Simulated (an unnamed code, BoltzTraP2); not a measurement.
# Band extrema and thermoelectric coefficients of NaHoO2, part 3 of 5

How do electrons and holes move in NaHoO2? Find the band edges, their curvature and the transport coefficients against doping.

unnamed code; DFT PBEsol+U, scalar-relativistic, plane waves, PAW.

So far, gap on the ground-state mesh (eV): step 2 (a first look on a coarse mesh) 3.98; step 3 (relaxation) 3.91; step 4 (tighter thresholds) 3.91. The relaxed cell has a = 3.378, c = 16.523 Å (conventional setting).

In doubt: a part-filled 4f shell, where there is one, can sit in one of many states, so energies may not be the lowest and differences between runs may mislead.

## Step 5: Bands over the whole zone

Transport needs the bands over the whole zone. They are solved at fixed density on 18×18×18 points, with empty bands.

Contents of input.yaml:

```yaml
crystal:
  lattice:
    - [1.6890669396, 0.9751832522, 5.5077972284]
    - [-1.6890669396, 0.9751832522, 5.5077972284]
    - [0.0, -1.9503665045, 5.5077972284]
  atoms:
    - { symbol: Na, position: [0.5, 0.5, 0.5] }
    - { symbol: Ho, position: [1.0, 0.0, 0.0], spin: 4.33 }
    - { symbol: O, position: [0.262537541, 0.262537541, 0.262537541] }
    - { symbol: O, position: [0.737462459, 0.737462459, 0.737462459] }
kpoints:
  mp_grid: { grid: [9, 9, 9] }
  band_path:
    path:
      - [[0.0, 0.0, 0.0], [0.5, 0.5, 0.5], [0.81243434, 0.18756566, 0.5]]
      - [[0.5, -0.18756566, 0.18756566], [0.5, 0.0, 0.0], [0.0, 0.0, 0.0], [0.34378283, -0.34378283, 0.0]]
      - [[0.65621717, 0.0, 0.34378283], [0.5, 0.0, 0.5], [0.0, 0.0, 0.0]]
    npoints: 8
hamiltonian:
  xc: pbesol
  hubbard: { sites: [{ species: Ho, l: f, u_eff: 6.0 }] }
scf:
  occupations: { method: gaussian, width: 0.01 }
  n_extra_bands: 10
output:
  eigenvalues: true
  populations: true
  boltztrap: { nscf_kmesh: [18, 18, 18] }
magnetization:
  spin_polarized: true
checkpoint:
  read: start.run
  write: ck
  compress: false
  write_wavefunctions: false
  write_every: 100000
```

Launch:

```bash
dft run input.yaml --threads 2 --pin off --max-ram 5120MiB --backend cpu --events-out ev --progress --plain --runs-dir out
```

Numbers of over 12 decimals in the logs are rounded to 6 here.

The log of the run:

```text
Warning: checkpoint.read: basis.xc_grid differs: saved 2, current 1 (points along each axis for each point of the dense box; where the key is left out runs that use forces, runs that use the stress, dielectric runs by a finite field, finite-displacement phonons, runs of phonons.displacement_patterns under a GGA or a meta-GGA, phonons by method: dfpt, dielectric runs by the response, runs on support functions, runs on [...]
[...]
Crystal: 4 atoms, lattice volume = 54.433 Å³
Basis set: ecut = 420 eV, 1075 PW (Γ), FFT grids on a1−a3, a2−a3, a3
Bands: 31, of which v1, the nominal top of the filled ones, is band 21 counted from 1 (20 counted from 0)
Symmetry: 12 space group operations
[...]
k-points: 85 of 729
[...]
SCF iter   2: F=-13810.665842 eV  HF=-13810.665842 eV  |F-HF|=9.28e-11  |Δ(HF+E_count)|=   2.74e-8  Δρ=1.94e-7 (↑1.94e-7 ↓1.94e-7)  dr2=6.91e-11  dr2_m=8.87e-14  M=4.000 μB ∫|m|=4.041 μB  ethr=1.17e-12  ⟨swp⟩=5.0  Hψ=17641  notcnv=0
SCF 1 converged in 2 iterations: F = -13810.665842 eV  dr2 = 6.91e-11
[...]
SCF iter   5: F=-13810.717379 eV  HF=-13810.717379 eV  |F-HF|=2.40e-8  |Δ(HF+E_count)|=  4.00e-11  Δρ=6.17e-6 (↑5.22e-6 ↓6.17e-6)  dr2=2.21e-8  dr2_m=1.84e-9  M=4.000 μB ∫|m|=4.045 μB  ethr=5.27e-11  ⟨swp⟩=1.2  Hψ=17918  notcnv=0
SCF 2 converged in 5 iterations: F = -13810.717379 eV  dr2 = 2.21e-8
[...]
SCF iter   2: F=-13810.717379 eV  HF=-13810.717379 eV  |F-HF|=8.57e-10  |Δ(HF+E_count)|=   8.03e-9  Δρ=3.72e-6 (↑2.66e-6 ↓3.72e-6)  dr2=6.85e-9  dr2_m=1.07e-9  M=4.000 μB ∫|m|=4.045 μB  ethr=5.26e-11  ⟨swp⟩=4.8  Hψ=16200  notcnv=0
SCF 3 converged in 2 iterations: F = -13810.717379 eV  dr2 = 6.85e-9
Symmetry: 6 space group operations
k-points: 125 of 729
[...]
SCF iter   6: F=-13810.759248 eV  HF=-13810.759248 eV  |F-HF|=2.48e-8  |Δ(HF+E_count)|=  2.18e-11  Δρ=6.36e-6 (↑6.36e-6 ↓5.12e-6)  dr2=3.24e-8  dr2_m=4.91e-10  M=4.000 μB ∫|m|=4.033 μB  ethr=7.71e-11  ⟨swp⟩=1.4  Hψ=26764  notcnv=0
SCF 4 converged in 6 iterations: F = -13810.759248 eV  dr2 = 3.24e-8
[...]
SCF iter   2: F=-13810.759248 eV  HF=-13810.759248 eV  |F-HF|=1.13e-9  |Δ(HF+E_count)|=   7.71e-9  Δρ=2.49e-6 (↑2.49e-6 ↓2.15e-6)  dr2=4.67e-9  dr2_m=3.00e-10  M=4.000 μB ∫|m|=4.033 μB  ethr=7.72e-11  ⟨swp⟩=4.1  Hψ=17208  notcnv=0
SCF 5 converged in 2 iterations: F = -13810.759248 eV  dr2 = 4.67e-9
[...]
SCF iter   2: F=-13810.759248 eV  HF=-13810.759248 eV  |F-HF|=1.88e-9  |Δ(HF+E_count)|=   1.51e-7  Δρ=2.03e-6 (↑1.42e-6 ↓2.03e-6)  dr2=3.17e-9  dr2_m=1.64e-10  M=4.000 μB ∫|m|=4.033 μB  ethr=2.38e-10  ⟨swp⟩=2.0  Hψ=27934  notcnv=0
an SCF along what the orbitals of the run's state read of its open shells (or to have them read: on a GPU, or by another smearing), with 6 of the crystal's symmetry operations given up (125 k-points in place of 85), reached no lower state that the run goes on to. This is no proof of a minimum
Symmetry: 2 space group operations
k-points: 365 of 729
[...]
SCF iter   4: F=—  HF=-13810.759246 eV  |F-HF|=—  |Δ(HF+E_count)|=   6.08e-4  Δρ=3.13e-5 (↑3.13e-5 ↓2.23e-5)  dr2=3.32e-7  dr2_m=1.96e-7  M=4.000 μB ∫|m|=4.033 μB  ethr=1.00e-7  ⟨swp⟩=1.7  Hψ=24337  notcnv=0
an SCF from an earlier converged SCF that another search, or another magnetic order, replaced, along what its orbitals showed of its open shells (or to have them read), with 6 of the crystal's symmetry operations given up (125 k-points in place of 85), reached no lower state that the run goes on to. This is no proof of a minimum
NSCF: frozen V_eff on 59 k-points
[...]
SCF converged after 2 iterations
Stability not told: the SCF's own minimisation came to no verdict on its close; the lowest value that the minimisation read is 3.6e-3 (residual 1.8e-4): no lower mode is shown, and none is ruled out
Magnetization: 4.0000 μB (23.0000 up, 19.0000 down)
Absolute magnetization: 4.0256 μB (∫|ρ↑−ρ↓|, with the PAW one-centre terms)
[...]
Per-site moments (μB) at R_I (Å): [(0.000498849, 1.036462), (3.931173, 0.938139), (-0.00403267, 0.938139), (-0.00403267, 0.938139)]
Free energy (F): -13810.759248 eV
[...]
Internal energy: -13810.759248 eV  (E = F + TS)
E sigma→0 (E₀):  -13810.759248 eV
Fermi energy:    10.589060 eV
[...]
--- Band table (eV; the first three rows and the last of 250) ---
  k-point 0 ↑: bands = [... 17 lower, 5.3400, 6.4918, 6.4918, 8.4460, 8.6373, 8.6373, 12.5408, 14.8592, ... 6 higher]
  k-point 1 ↑: bands = [... 17 lower, 5.5599, 6.4689, 6.5945, 8.1488, 8.4941, 8.5197, 13.0597, 14.5731, ... 6 higher]
  k-point 2 ↑: bands = [... 17 lower, 5.9635, 6.6054, 6.7928, 7.2214, 8.3015, 8.4890, 13.7612, 14.4102, ... 6 higher]
  k-point 124 ↓: bands = [... 17 lower, 7.9910, 8.2140, 13.0021, 13.0616, 13.0908, 13.1577, 14.6377, 14.8750, ... 6 higher]
Occupation matrices written to <dir>
--- Löwdin populations: 4 sites ---
  site symbol       q [e]    m [muB]
     0     Na      8.1915     0.0011
     1     Ho     20.2805     3.9481
     2      O      6.6964     0.0125
     3      O      6.6964     0.0125
  spilling = 0.003220 (of n_electrons = 42.000000)
```

Wall time 4.2 min (2 threads of Intel Xeon Platinum 8488C (Sapphire Rapids), shared host); peak memory 3.1 GiB; 8.1 min of CPU time.

Numbers from this step:

| Property | Result |
| --- | --- |
| free energy | -13810.7592 eV |
| magnetization | 4.000 μB |
| absolute magnetization | 4.026 μB |
| site moments | 4.99e-4, 3.931, -0.004033, -0.004033 μB |
| energy per atom | -3452.6898 eV |
| gap by spin | 3.903, 4.301 eV |
| gap on the ground-state mesh | 3.903 eV |
| direct gap on the ground-state mesh | 3.903 eV |

The electronic bands at the labelled points (eV, zero at the Fermi level of the run; # counts the bands kept):

```csv
point,up #4,up #5,up #6,up #7,down #8,down #9,down #10,down #11
Γ,-2.14,-1.95,-1.95,1.95,-2.24,-2.24,2.06,2.50
T,-3.28,-2.03,-2.03,3.59,-2.31,-2.31,2.42,2.53
H2,-3.28,-2.98,-2.47,3.83,-2.83,-2.50,2.24,2.25
jump to H0,-3.28,-2.98,-2.47,3.83,-2.83,-2.50,2.24,2.25
L,-3.31,-2.56,-2.31,2.75,-2.51,-2.22,2.25,2.33
Γ,-2.14,-1.95,-1.95,1.95,-2.24,-2.24,2.06,2.50
S0,-3.18,-3.08,-2.50,3.86,-2.94,-2.52,2.24,2.25
jump to S2,-3.18,-3.08,-2.50,3.86,-2.94,-2.52,2.24,2.25
F,-3.27,-2.38,-2.36,2.30,-2.47,-2.23,2.25,2.35
Γ,-2.14,-1.95,-1.95,1.95,-2.24,-2.24,2.06,2.50
```

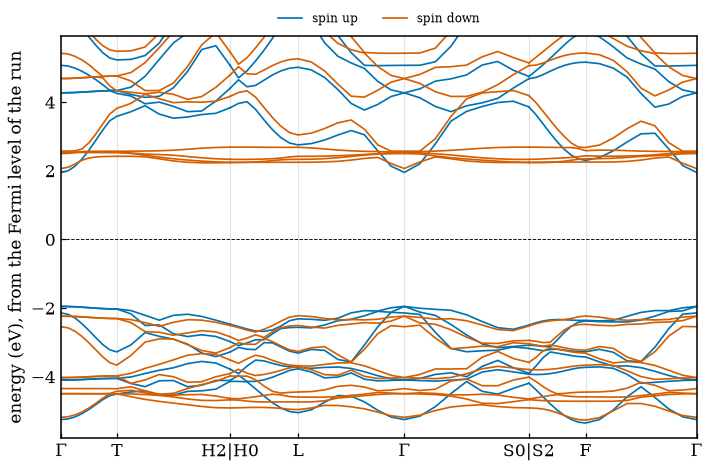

Electronic bands along the path; the two colours are the two spins.

No band crosses the Fermi level on this path.

## Step 6: Search between mesh points

An extremum need not lie on a mesh point. Small steps around each candidate give slope and curvature, and a Newton step moves towards the true extremum.

input.yaml, the sections that differ from step 5:

```yaml
kpoints:
  mp_grid: { grid: [9, 9, 9] }
output:
  eigenvalues: true
  populations: true
  eigenstates:
    kpoints:
      - [0.111111111, 0.388888889, -0.388888889]
      - [0.127398055, 0.372601945, -0.388888889]
      - [0.120514382, 0.39829216, -0.407695431]
      - [0.164220423, 0.4419982, -0.335779577]
      - [0.129276836, 0.384021398, -0.402187123]
      - [0.115978602, 0.370723164, -0.375590655]
      - [0.160181674, 0.414926235, -0.351334935]
      - [0.085073765, 0.339818326, -0.426442843]
      [... 30 more points cut here ...]
# crystal, hamiltonian, scf, magnetization, checkpoint: as in step 5
```

The log of the run:

```text
[...]
Crystal: 4 atoms, lattice volume = 54.433 Å³
Basis set: ecut = 420 eV, 1075 PW (Γ), FFT grids on a1−a3, a2−a3, a3
Bands: 31, of which v1, the nominal top of the filled ones, is band 21 counted from 1 (20 counted from 0)
Symmetry: 12 space group operations
[...]
k-points: 85 of 729
[...]
SCF iter   2: F=-13810.665842 eV  HF=-13810.665842 eV  |F-HF|=9.28e-11  |Δ(HF+E_count)|=   2.74e-8  Δρ=1.94e-7 (↑1.94e-7 ↓1.94e-7)  dr2=6.91e-11  dr2_m=8.87e-14  M=4.000 μB ∫|m|=4.041 μB  ethr=1.17e-12  ⟨swp⟩=5.0  Hψ=17641  notcnv=0
SCF 1 converged in 2 iterations: F = -13810.665842 eV  dr2 = 6.91e-11
[...]
SCF iter   5: F=-13810.717379 eV  HF=-13810.717379 eV  |F-HF|=2.40e-8  |Δ(HF+E_count)|=  4.00e-11  Δρ=6.17e-6 (↑5.22e-6 ↓6.17e-6)  dr2=2.21e-8  dr2_m=1.84e-9  M=4.000 μB ∫|m|=4.045 μB  ethr=5.27e-11  ⟨swp⟩=1.2  Hψ=17918  notcnv=0
SCF 2 converged in 5 iterations: F = -13810.717379 eV  dr2 = 2.21e-8
[...]
SCF iter   2: F=-13810.717379 eV  HF=-13810.717379 eV  |F-HF|=8.57e-10  |Δ(HF+E_count)|=   8.03e-9  Δρ=3.72e-6 (↑2.66e-6 ↓3.72e-6)  dr2=6.85e-9  dr2_m=1.07e-9  M=4.000 μB ∫|m|=4.045 μB  ethr=5.26e-11  ⟨swp⟩=4.8  Hψ=16200  notcnv=0
SCF 3 converged in 2 iterations: F = -13810.717379 eV  dr2 = 6.85e-9
Symmetry: 6 space group operations
k-points: 125 of 729
[...]
SCF iter   6: F=-13810.759248 eV  HF=-13810.759248 eV  |F-HF|=2.48e-8  |Δ(HF+E_count)|=  2.18e-11  Δρ=6.36e-6 (↑6.36e-6 ↓5.12e-6)  dr2=3.24e-8  dr2_m=4.91e-10  M=4.000 μB ∫|m|=4.033 μB  ethr=7.71e-11  ⟨swp⟩=1.4  Hψ=26764  notcnv=0
SCF 4 converged in 6 iterations: F = -13810.759248 eV  dr2 = 3.24e-8
[...]
SCF iter   2: F=-13810.759248 eV  HF=-13810.759248 eV  |F-HF|=1.13e-9  |Δ(HF+E_count)|=   7.71e-9  Δρ=2.49e-6 (↑2.49e-6 ↓2.15e-6)  dr2=4.67e-9  dr2_m=3.00e-10  M=4.000 μB ∫|m|=4.033 μB  ethr=7.72e-11  ⟨swp⟩=4.1  Hψ=17208  notcnv=0
SCF 5 converged in 2 iterations: F = -13810.759248 eV  dr2 = 4.67e-9
[...]
SCF iter   2: F=-13810.759248 eV  HF=-13810.759248 eV  |F-HF|=1.88e-9  |Δ(HF+E_count)|=   1.51e-7  Δρ=2.03e-6 (↑1.42e-6 ↓2.03e-6)  dr2=3.17e-9  dr2_m=1.64e-10  M=4.000 μB ∫|m|=4.033 μB  ethr=2.38e-10  ⟨swp⟩=2.0  Hψ=27934  notcnv=0
[...]
Symmetry: 2 space group operations
k-points: 365 of 729
[...]
SCF iter   4: F=—  HF=-13810.759246 eV  |F-HF|=—  |Δ(HF+E_count)|=   6.08e-4  Δρ=3.13e-5 (↑3.13e-5 ↓2.23e-5)  dr2=3.32e-7  dr2_m=1.96e-7  M=4.000 μB ∫|m|=4.033 μB  ethr=1.00e-7  ⟨swp⟩=1.7  Hψ=24337  notcnv=0
[...]
SCF converged after 2 iterations
[...]
Magnetization: 4.0000 μB (23.0000 up, 19.0000 down)
Absolute magnetization: 4.0256 μB (∫|ρ↑−ρ↓|, with the PAW one-centre terms)
[...]
Per-site moments (μB) at R_I (Å): [(0.000498849, 1.036462), (3.931173, 0.938139), (-0.00403267, 0.938139), (-0.00403267, 0.938139)]
Free energy (F): -13810.759248 eV
[...]
Internal energy: -13810.759248 eV  (E = F + TS)
E sigma→0 (E₀):  -13810.759248 eV
Fermi energy:    10.589060 eV
[...]
--- Band table (eV; the first three rows and the last of 250) ---
  k-point 0 ↑: bands = [... 17 lower, 5.3400, 6.4918, 6.4918, 8.4460, 8.6373, 8.6373, 12.5408, 14.8592, ... 6 higher]
  k-point 1 ↑: bands = [... 17 lower, 5.5599, 6.4689, 6.5945, 8.1488, 8.4941, 8.5197, 13.0597, 14.5731, ... 6 higher]
  k-point 2 ↑: bands = [... 17 lower, 5.9635, 6.6054, 6.7928, 7.2214, 8.3015, 8.4890, 13.7612, 14.4102, ... 6 higher]
  k-point 124 ↓: bands = [... 17 lower, 7.9910, 8.2140, 13.0021, 13.0616, 13.0908, 13.1577, 14.6377, 14.8750, ... 6 higher]
Occupation matrices written to <dir>
--- Löwdin populations: 4 sites ---
  site symbol       q [e]    m [muB]
     0     Na      8.1915     0.0011
     1     Ho     20.2805     3.9481
     2      O      6.6964     0.0125
     3      O      6.6964     0.0125
  spilling = 0.003220 (of n_electrons = 42.000000)
```

Wall time 3.5 min (2 threads); peak memory 3.1 GiB; 6.7 min of CPU time.

The cell carries a net spin moment of 4.00 μB and an absolute one of 4.03 μB.

## Step 7: Search between mesh points

input.yaml, the sections that differ from step 6:

```yaml
output:
  eigenvalues: true
  populations: true
  eigenstates:
    kpoints:
      - [0.106775895, 0.383558604, -0.385057744]
      - [0.112204876, 0.378129623, -0.385057744]
      - [0.109910318, 0.386693028, -0.391326592]
      - [0.124478999, 0.401261708, -0.36735464]
      - [0.112831136, 0.381936107, -0.389490489]
      - [0.108398392, 0.377503362, -0.380624999]
      - [0.123132749, 0.392237719, -0.372539759]
      - [0.098096779, 0.36720175, -0.397575729]
      [... 30 more points cut here ...]
# crystal, kpoints, hamiltonian, scf, magnetization, checkpoint: as in step 6
```

The log of the run:

```text
[...]
Crystal: 4 atoms, lattice volume = 54.433 Å³
Basis set: ecut = 420 eV, 1075 PW (Γ), FFT grids on a1−a3, a2−a3, a3
Bands: 31, of which v1, the nominal top of the filled ones, is band 21 counted from 1 (20 counted from 0)
Symmetry: 12 space group operations
[...]
k-points: 85 of 729
[...]
k-point 124 ↓: bands = [... 17 lower, 7.9910, 8.2140, 13.0021, 13.0616, 13.0908, 13.1577, 14.6377, 14.8750, ... 6 higher]
Occupation matrices written to <dir>
--- Löwdin populations: 4 sites ---
  site symbol       q [e]    m [muB]
     0     Na      8.1915     0.0011
     1     Ho     20.2805     3.9481
     2      O      6.6964     0.0125
     3      O      6.6964     0.0125
  spilling = 0.003220 (of n_electrons = 42.000000)
[key lines of the parts left out:]
SCF converged after 2 iterations
Magnetization: 4.0000 μB (23.0000 up, 19.0000 down)
Free energy (F): -13810.759248 eV
Fermi energy:    10.589060 eV
```

Elapsed: 3.4 min, on 2 threads; peak memory 3.1 GiB; 6.7 min of CPU time.

The cell carries a net spin moment of 4.00 μB and an absolute one of 4.03 μB.

(Continued in part 4 of 5.)

[Launcher and loader lines and one remark on files are left out of these logs.]

[Logs are printed without paths, hosts, clocks, repeated set-up lines and the standing remarks that a program may print on its own settings, such as how far it seeks lower states.]

[Hosts, paths, dates, database ids (printed as entryN), source tags and the programs' standing remarks are cut or masked in the printed files.]
